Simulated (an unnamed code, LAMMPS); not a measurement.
**How settings change the result for aqueous H3O+ and HSO4-, 1.6 mol of acid per kg of water at 300 K (224 atoms)**

One fixed geometry of aqueous H3O+ and HSO4-, 1.6 mol of acid per kg of water at 300 K (224 atoms) is solved on a ladder of settings. A setting counts as converged where the r.m.s. difference of forces stays under 1 % of the r.m.s. force.

Program: the unnamed code. Level of theory: Kohn-Sham DFT, PBE+D4, PAW (set soft_2), plane waves. Results are calculated unless marked as measured.

**1. Starting point**

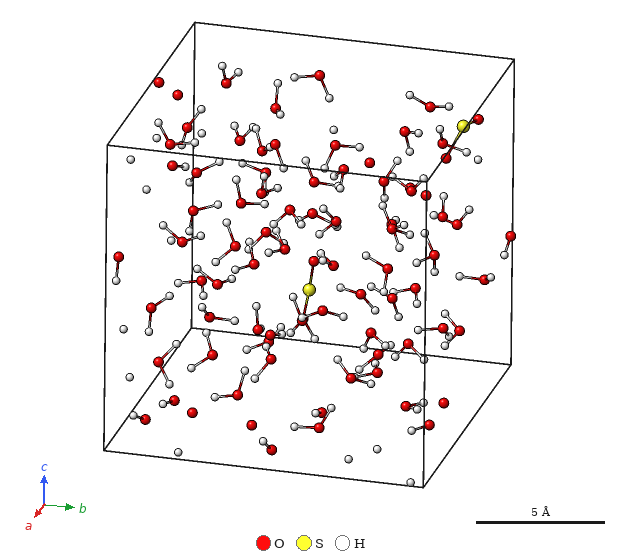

The starting structure, seen slightly off an axis (oxygen red, sulfur yellow, hydrogen white). Bonds to atoms that aren't drawn are left out. Some periodic images of atoms are drawn too.

The cell holds 224 atoms: 78 O, 2 S and 144 H. Cell: a = 13.037 Å, b = 13.037 Å, c = 13.037 Å, α = 90.0°, β = 90.0°, γ = 90.0°. 68 H2O, 2 H3O+, 2 HSO4- placed at random, at 1.09 g/cm³; overlaps pushed apart, then 10 ps at 420 K with MMFF94 bonds, angles, torsions, charges and radii (Halgren, J. Comput. Chem. 17, 490 (1996)) in harmonic and 12-6 forms; SPC/E water (Berendsen, Grigera and Straatsma, J. Phys. Chem. 91, 6269 (1987)). Snapshot after 20 ps at 300 K and fixed volume.

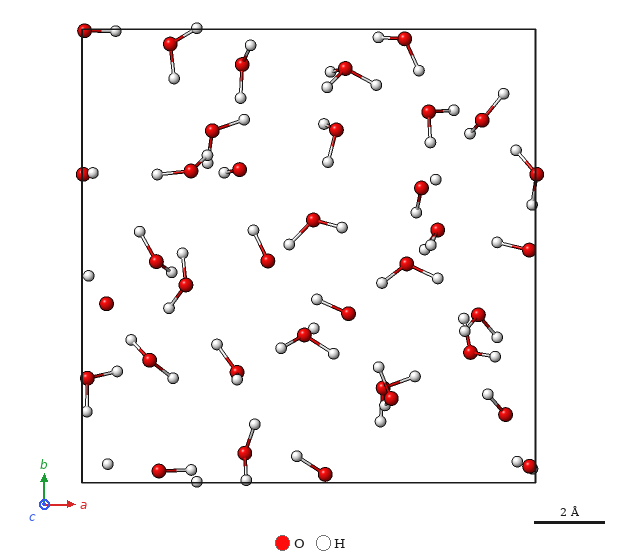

A slice 6 Å thick through the middle of the cell. Bonds to atoms that aren't drawn are left out.

Limits known from the start: The network of contacts between molecules at the start is that of the classical potential that made the cell, and needn't be the one that DFT or experiment would give. The density was typed from a rule of thumb and may lie off the real one at this temperature. Sampling is at Γ alone, for a cell whose shortest periodic width is 13 Å.

**2. Making the structure**

A classical potential supplies the starting structure, since it reaches far longer times than DFT.

This step: classical MD, MMFF94 bonds, angles, torsions, charges and radii (Halgren, J. Comput. Chem. 17, 490 (1996)) in harmonic and 12-6 forms; SPC/E water (Berendsen, Grigera and Straatsma, J. Phys. Chem. 91, 6269 (1987)) (LAMMPS 22 Jul 2025 - Update 4).

in.lmp

```
# aqueous H3O+ and HSO4-, 1.6 mol of salt per kg of water
units real
atom_style full
boundary p p p
bond_style harmonic
angle_style harmonic
dihedral_style opls
improper_style harmonic
special_bonds lj 0 0 0.5 coul 0 0 0.75
read_data data.lmp
neigh_modify delay 0 every 1 check yes one 4000
comm_modify cutoff 12.0
timestep 0.5
thermo_style custom step time temp pe press density
thermo_modify norm yes
# push overlapping molecules apart
pair_style soft 2.6
pair_coeff * * 0.0
variable a equal ramp(1,60)
fix ad all adapt 1 pair soft a * * v_a
velocity all create 420 874266 mom yes dist gaussian
fix lim all nve/limit 0.03
fix lan all langevin 420 420 50 874267 zero yes
thermo 1000
run 3000 post no
unfix ad
pair_style lj/cut/coul/long 9.0
pair_modify mix arithmetic tail yes
pair_coeff 1 1 0.0763 3.0430   # O
pair_coeff 2 2 0.2681 3.4180   # S
pair_coeff 3 3 0.0763 3.0960   # O
pair_coeff 4 4 0.0100 1.2000   # H
pair_coeff 5 5 0.0763 3.3270   # O
pair_coeff 6 6 0.1553 3.1660   # O
# [... 20 lines left out ...]
compute msd all msd com yes
thermo 5000
fix md all nvt temp 300 300 100
run 20000 post no
print "== T300: mean square displacement over the hold $(c_msd[4]:%.2f) A^2"
unfix md
uncompute msd
write_dump all custom T300.dump id type xs ys zs modify sort id
```

Command:

```sh
$ lmp -in in.lmp -log none -nocite
```

Numbers of over 12 decimals in the logs are rounded to 6 here.

What it wrote:

```text
LAMMPS (22 Jul 2025 - Update 4)
Reading data file ...
  orthogonal box = (0 0 0) to (13.03711 13.03711 13.03711)
  224 atoms
  orthogonal box = (0 0 0) to (13.03711 13.03711 13.03711)
  152 bonds
  88 angles
  6 dihedrals
   Step          Time           Temp          PotEng         Press         Density
         0   0              420            0.40653584     10627.443      1.0919995
      1000   500            400.2942       1.006574       36326.698      1.0919995
      2000   1000           438.8616       1.0030549      52562.66       1.0919995
      3000   1500           354.64371      1.0380488      53041.624      1.0919995
[... 30 lines left out ...]
   Step          Time           Temp          PotEng         Press         Density
[... 4 lines left out ...]
   Step          Time           Temp          PotEng         Press         Density
[... 2 lines left out ...]
     25000   24000          273.44129     -5.9683589      2791.5182      1.0919995
     30000   29000          311.06766     -5.9949433     -1300.3636      1.0919995
     35000   34000          269.66183     -6.0579883     -1757.0443      1.0919995
     37000   36000          307.66182     -6.1614994      782.67389      1.0919995
== T300: mean square displacement over the hold 20.14 A^2
```

The input also reads data.lmp (atoms, bonds and types; not printed here).

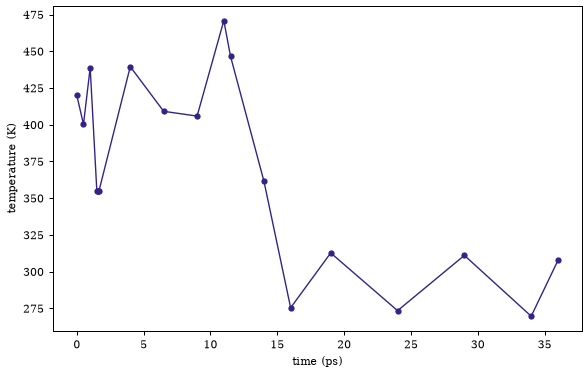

Temperature against time.

**3. Plane-wave single point**

This run is the reference for what follows, at a cutoff of 420 eV.

input.yaml

```yaml
crystal:
  lattice:
    - [13.03711, 0.0, 0.0]
    - [0.0, 13.03711, 0.0]
    - [0.0, 0.0, 13.03711]
  atoms:
    - { symbol: O, position: [0.55879, 0.09973, 0.99877] }
    - { symbol: S, position: [0.51929, 0.98298, 0.98719] }
    - { symbol: O, position: [0.54662, 0.9389, 0.08717] }
    - { symbol: O, position: [0.5756, 0.94521, 0.90047] }
    - { symbol: O, position: [0.40982, 0.00041, 0.96804] }
    - { symbol: H, position: [0.63117, 0.08371, 0.01478] }
    - { symbol: O, position: [0.13744, 0.38595, 0.1318] }
    - { symbol: S, position: [0.02873, 0.37475, 0.18164] }
    - { symbol: O, position: [0.05421, 0.39464, 0.28766] }
    - { symbol: O, position: [0.99408, 0.27391, 0.15474] }
    - { symbol: O, position: [0.9794, 0.45599, 0.13024] }
    - { symbol: H, position: [0.12273, 0.41901, 0.06365] }
    - { symbol: O, position: [0.90777, 0.86836, 0.79363] }
    - { symbol: H, position: [0.85623, 0.91016, 0.75896] }
    - { symbol: H, position: [0.87757, 0.83031, 0.85282] }
    - { symbol: H, position: [0.95216, 0.91752, 0.83027] }
    - { symbol: O, position: [0.58078, 0.91332, 0.5818] }
    - { symbol: H, position: [0.5408, 0.8719, 0.63266] }
    - { symbol: H, position: [0.54814, 0.90588, 0.51291] }
    - { symbol: H, position: [0.64914, 0.87677, 0.57979] }
    - { symbol: O, position: [0.32624, 0.33016, 0.12559] }
    - { symbol: H, position: [0.25486, 0.34836, 0.14696] }
    - { symbol: H, position: [0.32595, 0.26158, 0.09123] }
    - { symbol: O, position: [0.33047, 0.23413, 0.77411] }
    - { symbol: H, position: [0.26468, 0.19891, 0.79184] }
    - { symbol: H, position: [0.35124, 0.28012, 0.83188] }
    - { symbol: O, position: [0.45933, 0.80193, 0.22934] }
    - { symbol: H, position: [0.49702, 0.86197, 0.20003] }
    - { symbol: H, position: [0.43674, 0.75568, 0.17247] }
    - { symbol: O, position: [0.00282, 0.67992, 0.54136] }
    - { symbol: H, position: [0.9925, 0.61268, 0.50593] }
    - { symbol: H, position: [0.95719, 0.7328, 0.50966] }
    [... 186 atom lines left out ...]
    - { symbol: O, position: [0.85676, 0.28723, 0.41421] }
    - { symbol: H, position: [0.91111, 0.27809, 0.46756] }
    - { symbol: H, position: [0.84207, 0.36198, 0.40523] }
    - { symbol: O, position: [0.22923, 0.43607, 0.51909] }
    - { symbol: H, position: [0.22182, 0.50581, 0.48802] }
    - { symbol: H, position: [0.19194, 0.38477, 0.47595] }
kpoints:
  mp_grid: { grid: [1, 1, 1] }
hamiltonian:
  xc: pbe
  dispersion: d4
scf:
  occupations: { method: fermi_dirac, width: 0.025 }
output:
  forces: true
  stress: true
  populations: intrinsic
  dos:
    method: { smearing: { sigma: 0.1 } }
    de: 0.1
    projected: { site_lists: { H: [H], O: [O], S: [S] } }
  eigenvalues: true
  write_density: true
  write_potential: true
  volumetric_format: npy
  elf: true
```

Command:

```sh
$ dft run input.yaml --threads 8 --pin off --max-ram 15872MiB --backend cpu --events-out ev --progress --plain --runs-dir out
```

What it wrote:

```text
Engine: dft, aarch64-unknown-linux-gnu
Pseudopotentials: kind: paw
Pseudopotential: O, paw, valence charge 6, recommended cutoff 420 eV (normal), O.paw
Pseudopotential: S, paw, valence charge 6, recommended cutoff 420 eV (normal), S.paw
Pseudopotential: H, paw, valence charge 1, recommended cutoff 420 eV (normal), H.paw
[... 5 lines on functional and potentials left out ...]
Crystal: 224 atoms, lattice volume = 2215.869 Å³
Basis set: ecut = 420 eV, 43387 PW (Γ), exchange–correlation on 180×180×180 points (8 copies of the dense FFT grid, shifted against one another)
Bands: 536, of which v1, the nominal top of the filled ones, is band 312 counted from 1 (311 counted from 0)
Symmetry: 1 space group operations
Space group: P1 (ITA 1), of the structure as read, at distance tolerance 1.3e-4 Å
k-points: 1
[... 7 lines on functional and potentials left out ...]
Initial density: superposition of atomic densities (neutral atoms: chi_scale 0, normalization atom), corrected by the library's trained network
Initial wavefunctions: pseudopotential atomic-orbital guess
Functional: x = pbe(κ = 0.804, μ = 0.219515), c = pbe(β = 0.066725)
SCF iter   1: F=—  HF=-48379.806543 eV  |F-HF|=—  |Δ(HF+E_count)|=         —  Δρ=3.31e-3  dr2=3.18e-1  ethr=1.77e-3  ⟨swp⟩=7.0  Hψ=2574  notcnv=0  defer=102
preconditioner: auto → Resta (q_TF=auto, 2.209 Å⁻¹)  ε∞=2.2  [insulator: Δε(μ)=4.239 eV  Ē_g=17.878 eV  σ=0.025 eV  W_gap=1.00  n_scr=436 (ndim 8)  ℏωp=19.6 eV  f_vac=0.274  D(μ)=0.00/eV (n_scr^D=0)  ε∞_Penn≈2.2]
SCF iter   2: F=—  HF=-48379.639993 eV  |F-HF|=—  |Δ(HF+E_count)|=   1.67e-1  Δρ=1.66e-3  dr2=7.46e-2  ethr=5.10e-5  ⟨swp⟩=2.0  Hψ=933  notcnv=0  defer=216
SCF iter   3: F=—  HF=-48379.600101 eV  |F-HF|=—  |Δ(HF+E_count)|=   3.99e-2  Δρ=8.55e-4  dr2=2.09e-2  ethr=1.19e-5  ⟨swp⟩=2.0  Hψ=640  notcnv=0  defer=216
SCF iter   4: F=—  HF=-48379.593443 eV  |F-HF|=—  |Δ(HF+E_count)|=   6.66e-3  Δρ=2.42e-4  dr2=1.51e-3  ethr=3.35e-6  ⟨swp⟩=2.0  Hψ=640  notcnv=0  defer=216
SCF iter   5: F=—  HF=-48379.593349 eV  |F-HF|=—  |Δ(HF+E_count)|=   9.40e-5  Δρ=1.30e-4  dr2=3.27e-4  ethr=2.42e-7  ⟨swp⟩=2.0  Hψ=631  notcnv=0  defer=216
SCF iter   6: F=—  HF=-48379.593303 eV  |F-HF|=—  |Δ(HF+E_count)|=   4.59e-5  Δρ=5.51e-5  dr2=5.76e-5  ethr=5.25e-8  ⟨swp⟩=3.0  Hψ=632  notcnv=0  defer=216
SCF iter   7: F=—  HF=-48379.593519 eV  |F-HF|=—  |Δ(HF+E_count)|=   2.15e-4  Δρ=1.43e-5  dr2=3.88e-6  ethr=9.24e-9  ⟨swp⟩=2.0  Hψ=841  notcnv=0  defer=216
SCF iter   8: F=—  HF=-48379.593521 eV  |F-HF|=—  |Δ(HF+E_count)|=   1.91e-6  Δρ=8.57e-6  dr2=1.38e-6  ethr=6.21e-10  ⟨swp⟩=3.0  Hψ=694  notcnv=0  defer=216
SCF iter   9: F=-48379.593521 eV  HF=-48379.593521 eV  |F-HF|=1.09e-8  |Δ(HF+E_count)|=   1.28e-7  Δρ=1.95e-6  dr2=7.79e-8  ethr=1.60e-11  ⟨swp⟩=19.0  Hψ=5157  notcnv=0
SCF 1 converged in 9 iterations: F = -48379.593521 eV  dr2 = 7.79e-8
  greatest PAW one-centre occupation: 0.880 electrons in one spin orbital (limit 2), on the O atom at site 10 (counted from 0), in its partial waves of l = 0
WARN: The input density's exchange-correlation potential varies sharply where the density is thin. Do not read a vacuum level from v_tot or v_xc, or from such a field of the output density. On a cell that repeats whose density bears no net charge and no dipole along the vacuum's axis use v_es (v_loc + v_h of the components); [...]
SCF converged after 9 iterations
Free energy (F): -48379.593521 eV
Harris-Foulkes:  -48379.593521 eV  (|F-HF|=1.09e-8)
Internal energy: -48379.593521 eV  (E = F + TS)
E sigma→0 (E₀):  -48379.593521 eV
Fermi energy:    0.235393 eV
--- Per-component energies (eV) ---
  E_band       = -5961.922465
  E_kinetic    = 15860.118215
  E_local      = -51044.718770  (includes V_loc(G=0)·N_el)
  E_nonlocal   = 4048.628325
  E_hartree    = 18610.413212
  E_xc         = -7179.001475
  E_vxc        = -9102.163965  (∫ρ·V_xc dr)
  E_paw        = -13653.410273  (= ΣΔE_a)
  E_vpaw       = -2944.648507  (= ΣTr[D̂ρ^β])
  E_aug_tail   = 0.029289  (compensation charges beyond the density's cutoff)
  E_ewald      = -15014.184369
  E_disp       = -7.467676  (pairwise vdW)
  E_smearing   = -0.000000  (= −TS)
  E_closure    = -0.000000  (closes the sum)
  Σ components = -48379.593521   (vs F -48379.593521, Δ=0.00e0)
--- Forces (eV/Å), atoms counted from 1 ---
  atom   1  O     -0.41631782    -0.55342505    -0.05422962
  atom   2  S      0.73168742     2.70834393     0.64980721
  atom   3  O     -1.32786828    -0.37517294    -0.36442241
  atom   4  O      0.36385194    -0.73075394     0.25594827
  atom   5  O     -0.22846082    -0.39717498     0.41842990
  atom   6  H      1.46554238     0.61498063     0.23759977
  atom   7  O      0.95801488     0.00145359    -1.03409726
  atom   8  S      2.94845073     0.20314791     0.41677312
  atom   9  O     -0.63268655    -0.42528382     1.03646404
  atom  10  O     -0.79503229    -1.11239081    -0.84352297
  atom  11  O     -2.43047003     2.33725118    -0.22954000
  atom  12  H      0.71617740    -0.13712430    -0.30943200
  atom  13  O      1.01982588    -0.75610186    -0.02562258
  atom  14  H     -1.43826458     0.45381476    -0.30348463
[...]
atom 223  H      0.14384937    -1.00592125     0.36616941
  atom 224  H      0.36348913     0.60211757     0.19651422
  max |Σ_I F_I| component: 7.38e-5 eV/Å
--- Stress (GPa, compression-positive) ---
       -1.087951       0.024078       0.146520
        0.024077      -1.413344       0.028290
        0.146520       0.028290      -0.875168
  P = ⅓ Tr σ = -1.1255 GPa (-11.255 kbar)
--- Band table (eV) ---
  k-point 0: bands = ["-27.2266", "-26.3202", "-23.9398", "-23.3993", [... 520 levels ...], "11.3755", "11.3921", "11.4277", "11.4378", "11.4855", "11.4942", "11.5185", "11.5611", "11.5702", "11.5981", "11.6183", "11.6695"]
--- intrinsic populations: 224 sites ---
  site symbol       q [e]
     0      O      6.7799
     1      S      3.5641
     2      O      6.8357
[...]
223      H      0.6334
  spilling = 0.000000 (of n_electrons = 624.000000)
```

It took 27 s on 8 threads of Arm Neoverse V2, shared host; peak memory 3.3 GiB.

The program notes that the exchange-correlation potential is rough where the density is thin.

The run gave:

- free energy: -48379.5935 eV
- free energy per atom: -215.9803 eV/atom
- SCF cycles: 9
- pressure: -1.125 GPa
- r.m.s. force component: 0.573 eV/Å
- longest force: 3.38 eV/Å
- Fermi energy: 0.2354 eV
- gap (highest filled to lowest empty level): 4.009 eV

The r.m.s. force component of 0.57 eV/Å and the pressure of -1.1 GPa set the scale for the differences below.

(Part 1 of 4 ends here.)

[Logs are printed without paths, hosts, clocks, repeated set-up lines and the standing remarks that a program may print on its own settings, such as how far it seeks lower states.]

[Hosts, paths, dates, database ids (printed as entryN), source tags and the programs' standing remarks are cut or masked in the printed files.]

[The MMFF94 radii named for the starting cell were scaled by 0.96; in molecules described by MMFF94, hydrogen bound to N, O or S took a small fixed 12-6 site in their place.]
